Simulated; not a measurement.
# Preparing AlClO (Pmmn) as a host crystal, part 2 of 2

Aim: the runs on the perfect crystal AlClO (Pmmn) that a defect calculation needs first.

Plane-wave PAW DFT, PBEsol; single point of the host's primitive cell on a dense mesh (the session's first sound run).

So far: Starting point; Primitive cell on a dense mesh; Self-consistent run; Defect free supercell relaxed from its symmetric sites.

## 5. Defect free supercell relaxed from displaced atoms

This step: plane-wave PAW DFT, PBEsol; relaxation of the defect-free supercell from random displacements, a test of the host's stability.

pristine.rattled/input.yaml reads:

```yaml
crystal:
  lattice:
    - [9.4165536694, 0.0, 0.0]
    - [3.1388512231, 7.2757341181, 0.0]
    - [0.0, 0.0, 8.2874769945]
  atoms:
    - { symbol: Al, position: [0.0, 0.5, 0.9007079656] }
    - { symbol: Al, position: [0.1666666667, 0.0, 0.9007079656] }
    - { symbol: Al, position: [0.0833333333, 0.75, 0.0992920344] }
    - { symbol: Al, position: [0.25, 0.25, 0.0992920344] }
    - { symbol: Cl, position: [0.0, 0.0, 0.6983615182] }
    - { symbol: Cl, position: [0.1666666667, 0.5, 0.6983615182] }
    - { symbol: Cl, position: [0.0833333333, 0.25, 0.3016384818] }
    - { symbol: Cl, position: [0.25, 0.75, 0.3016384818] }
    - { symbol: O, position: [0.0833333333, 0.25, 0.9532312664] }
    - { symbol: O, position: [0.25, 0.75, 0.9532312664] }
    - { symbol: O, position: [0.0, 0.0, 0.0467687336] }
    - { symbol: O, position: [0.1666666667, 0.5, 0.0467687336] }
    - { symbol: Al, position: [0.3333333333, 0.5, 0.9007079656] }
    - { symbol: Al, position: [0.5, 0.0, 0.9007079656] }
    - { symbol: Al, position: [0.4166666667, 0.75, 0.0992920344] }
    - { symbol: Al, position: [0.5833333333, 0.25, 0.0992920344] }
    - { symbol: Cl, position: [0.3333333333, 0.0, 0.6983615182] }
    - { symbol: Cl, position: [0.5, 0.5, 0.6983615182] }
    - { symbol: Cl, position: [0.4166666667, 0.25, 0.3016384818] }
    - { symbol: Cl, position: [0.5833333333, 0.75, 0.3016384818] }
    - { symbol: O, position: [0.4166666667, 0.25, 0.9532312664] }
    - { symbol: O, position: [0.5833333333, 0.75, 0.9532312664] }
    - { symbol: O, position: [0.3333333333, 0.0, 0.0467687336] }
    - { symbol: O, position: [0.5, 0.5, 0.0467687336] }
    - { symbol: Al, position: [0.6666666667, 0.5, 0.9007079656] }
    - { symbol: Al, position: [0.8333333333, 0.0, 0.9007079656] }
    - { symbol: Al, position: [0.75, 0.75, 0.0992920344] }
    - { symbol: Al, position: [0.9166666667, 0.25, 0.0992920344] }
    - { symbol: Cl, position: [0.6666666667, 0.0, 0.6983615182] }
    - { symbol: Cl, position: [0.8333333333, 0.5, 0.6983615182] }
    - { symbol: Cl, position: [0.75, 0.25, 0.3016384818] }
    - { symbol: Cl, position: [0.9166666667, 0.75, 0.3016384818] }
    - { symbol: O, position: [0.75, 0.25, 0.9532312664] }
    - { symbol: O, position: [0.9166666667, 0.75, 0.9532312664] }
    - { symbol: O, position: [0.6666666667, 0.0, 0.0467687336] }
    - { symbol: O, position: [0.8333333333, 0.5, 0.0467687336] }
basis:
  ecutwfc: 420
  xc_grid: 2
hamiltonian:
  xc: pbesol
kpoints:
  mp_grid: { grid: [1, 1, 1] }
scf:
  occupations: { method: fermi_dirac, width: 0.01 }
  max_iter: 80
output:
  forces: true
relax:
  f_tol: 0.01
  max_steps: 120
  random_displacement: { amplitude: 0.08, seed: 57 }
checkpoint:
  write: "../pristine.rattled.run"
  compress: false
  write_wavefunctions: false
  write_every: 100000
```

Run with:

```bash
dft run input.yaml --threads 4 --pin off --max-ram 7536MiB --backend cpu --events-out ev --progress --plain --runs-dir out
```

Numbers of over 12 decimals in the logs are rounded to 6 here.

What it wrote:

```text
[...]
Crystal: 36 atoms, lattice volume = 567.794 Å³
Basis set: ecut = 420 eV, 11065 PW (Γ), exchange–correlation on 128×108×120 points (8 copies of the dense FFT grid, shifted against one another)
Bands: 132, of which v1, the nominal top of the filled ones, is band 96 counted from 1 (95 counted from 0)
Symmetry: 1 space group operations
k-points: 1
[...]
SCF iter   1: F=—  HF=-25808.090269 eV  |F-HF|=—  |Δ(HF+E_count)|=         —  Δρ=8.90e-3  dr2=3.67e-1  ethr=1.77e-3  ⟨swp⟩=7.0  Hψ=643  notcnv=0  defer=12
[...]
SCF iter   7: F=-25807.985271 eV  HF=-25807.985271 eV  |F-HF|=6.99e-8  |Δ(HF+E_count)|=   3.28e-6  Δρ=8.82e-6  dr2=4.44e-7  ethr=1.30e-9  ⟨swp⟩=5.0  Hψ=395  notcnv=0
SCF 1 converged in 7 iterations: F = -25807.985271 eV  dr2 = 4.44e-7
[...]
relax step   1: F+E_penalty+E_count = -25807.98527113 eV  Δ(F+E_penalty+E_count) = +0.000e0 eV  max|allowed force component| = 2.026e0 eV/Å  Δτ_max = 0.0000 Å  (7 SCF iters, dr2 threshold 2.50e-6 eV, accepted)
[... the SCF cycles and remarks between the steps are left out from here to the last step ...]
relax step   2: F+E_penalty+E_count = -25808.88836065 eV  Δ(F+E_penalty+E_count) = -9.031e-1 eV  max|allowed force component| = 1.232e0 eV/Å  Δτ_max = 0.1000 Å  (5 SCF iters, dr2 threshold 1.00e-4 eV, accepted)
relax step   3: F+E_penalty+E_count = -25809.44336760 eV  Δ(F+E_penalty+E_count) = -5.550e-1 eV  max|allowed force component| = 1.314e-1 eV/Å  Δτ_max = 0.0854 Å  (5 SCF iters, dr2 threshold 9.49e-5 eV, accepted)
relax step   4: F+E_penalty+E_count = -25809.44866069 eV  Δ(F+E_penalty+E_count) = -5.293e-3 eV  max|allowed force component| = 1.602e-2 eV/Å  Δτ_max = 0.0143 Å  (5 SCF iters, dr2 threshold 1.08e-6 eV, accepted)
SCF iter   1: F=—  HF=-25809.447894 eV  |F-HF|=—  |Δ(HF+E_count)|=         —  Δρ=6.34e-5  dr2=3.26e-5  ethr=1.10e-7  ⟨swp⟩=2.0  Hψ=260  notcnv=0  defer=32
[...]
SCF iter   5: F=-25809.448723 eV  HF=-25809.448723 eV  |F-HF|=1.95e-9  |Δ(HF+E_count)|=   2.56e-8  Δρ=1.33e-6  dr2=1.55e-8  ethr=5.21e-11  ⟨swp⟩=4.0  Hψ=420  notcnv=0
SCF 5 converged in 5 iterations: F = -25809.448723 eV  dr2 = 1.55e-8
relax step   5: F+E_penalty+E_count = -25809.44872263 eV  Δ(F+E_penalty+E_count) = -6.194e-5 eV  max|allowed force component| = 1.065e-3 eV/Å  Δτ_max = 0.0016 Å  (5 SCF iters, accepted)
SCF converged after 5 iterations
Free energy (F): -25809.448723 eV
[...]
Internal energy: -25809.448723 eV  (E = F + TS)
E sigma→0 (E₀):  -25809.448723 eV
Fermi energy:    5.815510 eV
[...]
--- Forces (eV/Å), atoms counted from 1 ---
  atom   1  Al     0.00040645    -0.00027236    -0.00029451
  atom   2  Al     0.00027325     0.00020758     0.00004944
  atom   3  Al     0.00007792    -0.00028620    -0.00106517
  atom   4  Al    -0.00070471     0.00015972    -0.00049131
  atom   5  Cl    -0.00012987     0.00005315    -0.00043637
  atom   6  Cl     0.00013338     0.00016272     0.00029529
  atom   7  Cl    -0.00005357    -0.00021233     0.00009312
  atom   8  Cl     0.00002402     0.00012363     0.00042285
  atom   9  O      0.00005237     0.00000885     0.00088278
  atom  10  O      0.00016311     0.00018753     0.00049427
  atom  11  O     -0.00025977     0.00014537    -0.00003204
  atom  12  O      0.00030242    -0.00015118    -0.00007772
  atom  13  Al    -0.00024814     0.00019602    -0.00050152
  atom  14  Al    -0.00016250    -0.00022572    -0.00052249
  atom  15  Al    -0.00024578     0.00006765    -0.00044533
  atom  16  Al     0.00006370     0.00009670    -0.00071743
  atom  17  Cl     0.00002175    -0.00024271    -0.00006870
  atom  18  Cl     0.00012636    -0.00014096    -0.00021556
  atom  19  Cl     0.00021233    -0.00026218     0.00037960
  atom  20  Cl     0.00013607    -0.00012440     0.00047011
  atom  21  O     -0.00014304     0.00009623     0.00080622
  atom  22  O      0.00002108    -0.00003399     0.00088271
  atom  23  O      0.00021586    -0.00002770    -0.00006368
  atom  24  O     -0.00012534    -0.00005825    -0.00017459
  atom  25  Al    -0.00019312     0.00031081    -0.00056539
  atom  26  Al    -0.00012234     0.00001880    -0.00034883
  atom  27  Al     0.00021007     0.00009461    -0.00027350
  atom  28  Al     0.00074857    -0.00017074    -0.00044714
  atom  29  Cl    -0.00009279    -0.00004604    -0.00042321
  atom  30  Cl    -0.00020116     0.00009450    -0.00018816
  atom  31  Cl    -0.00013271     0.00010222     0.00080254
  atom  32  Cl    -0.00014805    -0.00006492     0.00050346
  atom  33  O      0.00024085     0.00026543     0.00096251
  atom  34  O     -0.00001356     0.00003003     0.00077011
  atom  35  O     -0.00023941     0.00021203    -0.00036240
  atom  36  O     -0.00020951    -0.00032175    -0.00012074
  max |Σ_I F_I| component: 2.08e-5 eV/Å
--- Relaxed structure (5 steps of the walk, 5 accepted, 0 SCFs on fresh bases) ---
  F+E_penalty+E_count = -25809.44872263 eV   max|allowed force component| = 1.065e-3 eV/Å
  atoms:
    - { symbol: Al, position: [0.000345, 0.499891, 0.901365] }
    - { symbol: Al, position: [0.167014, -0.000112, 0.901365] }
    - { symbol: Al, position: [0.083681, 0.749891, 0.099770] }
    - { symbol: Al, position: [0.250349, 0.249892, 0.099762] }
    - { symbol: Cl, position: [0.000357, -0.000129, 0.699101] }
    - { symbol: Cl, position: [0.167018, 0.499876, 0.699092] }
    - { symbol: Cl, position: [0.083675, 0.249907, 0.302028] }
    - { symbol: Cl, position: [0.250352, 0.749881, 0.302029] }
    - { symbol: O, position: [0.083677, 0.249890, 0.953795] }
    - { symbol: O, position: [0.250350, 0.749887, 0.953801] }
    - { symbol: O, position: [0.000351, -0.000112, 0.047328] }
    - { symbol: O, position: [0.167010, 0.499891, 0.047323] }
    - { symbol: Al, position: [0.333682, 0.499890, 0.901369] }
    - { symbol: Al, position: [0.500348, -0.000106, 0.901371] }
    - { symbol: Al, position: [0.417017, 0.749891, 0.099759] }
    - { symbol: Al, position: [0.583681, 0.249889, 0.099766] }
    - { symbol: Cl, position: [0.333675, -8.567817242205247e-5, 0.699098] }
    - { symbol: Cl, position: [0.500340, 0.499908, 0.699100] }
    - { symbol: Cl, position: [0.417004, 0.249914, 0.302029] }
    - { symbol: Cl, position: [0.583675, 0.749904, 0.302025] }
    - { symbol: O, position: [0.417018, 0.249892, 0.953800] }
    - { symbol: O, position: [0.583680, 0.749893, 0.953792] }
    - { symbol: O, position: [0.333679, -0.000107, 0.047326] }
    - { symbol: O, position: [0.500354, 0.499889, 0.047329] }
    - { symbol: Al, position: [0.667016, 0.499887, 0.901369] }
    - { symbol: Al, position: [0.833685, -0.000114, 0.901371] }
    - { symbol: Al, position: [0.750345, 0.749890, 0.099758] }
    - { symbol: Al, position: [0.917011, 0.249891, 0.099757] }
    - { symbol: Cl, position: [0.667016, -0.000105, 0.699104] }
    - { symbol: Cl, position: [0.833685, 0.499880, 0.699096] }
    - { symbol: Cl, position: [0.750354, 0.249879, 0.302021] }
    - { symbol: Cl, position: [0.917013, 0.749892, 0.302026] }
    - { symbol: O, position: [0.750348, 0.249886, 0.953792] }
    - { symbol: O, position: [0.917013, 0.749889, 0.953796] }
    - { symbol: O, position: [0.667016, -0.000111, 0.047334] }
    - { symbol: O, position: [0.833677, 0.499893, 0.047326] }
```

Elapsed: 5.1 s, on 4 threads of Intel Xeon 6975P-C (Granite Rapids), shared host; peak memory 0.69 GiB.

Step by step:

```csv
step,energy less that of the first step (eV),largest force component (eV/Å)
1,0.0000,2.0264
2,-0.9031,1.2321
3,-1.4581,0.1314
4,-1.4634,0.0160
5,-1.4635,0.0011
```

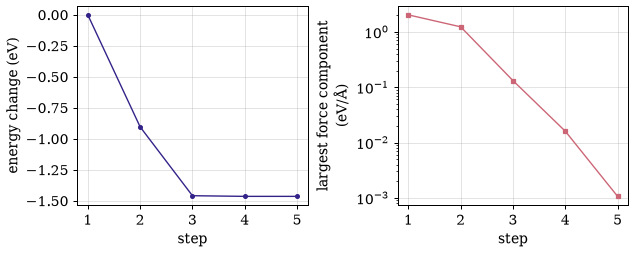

Energy and largest force along the relaxation.

The relaxation ends 41 meV an atom lower than the displaced start, with a largest force component of 0.0011 eV/Å.

## 6. Outcome

```yaml
supercell_relaxed_in_its_symmetry_less_the_displaced_and_relaxed_one: 0.000 eV
energy_an_atom_at_the_zone_centre_alone_less_that_on_the_dense_mesh: 0.021 eV
```

Step 5: The energy fell by 1.463 eV from the randomly displaced start; the atoms end within 0.005 Å of the sites as typed, once the mean shift is taken out. The displaced cell ends within 0.01 eV of the symmetric one relaxed in its symmetry, so no lower structure shows in this supercell. All at zero temperature.

[Logs are printed without paths, hosts, clocks, repeated set-up lines and the standing remarks that a program may print on its own settings, such as how far it seeks lower states.]

[Hosts, paths, dates, database ids (printed as entryN), source tags and the programs' standing remarks are cut or masked in the printed files.]

[Runs of the host that timed out are not shown.]

[For some hosts the program warned that the k-mesh of the response run may be too coarse for force constants and the static dielectric constant; such warnings are not always shown.]
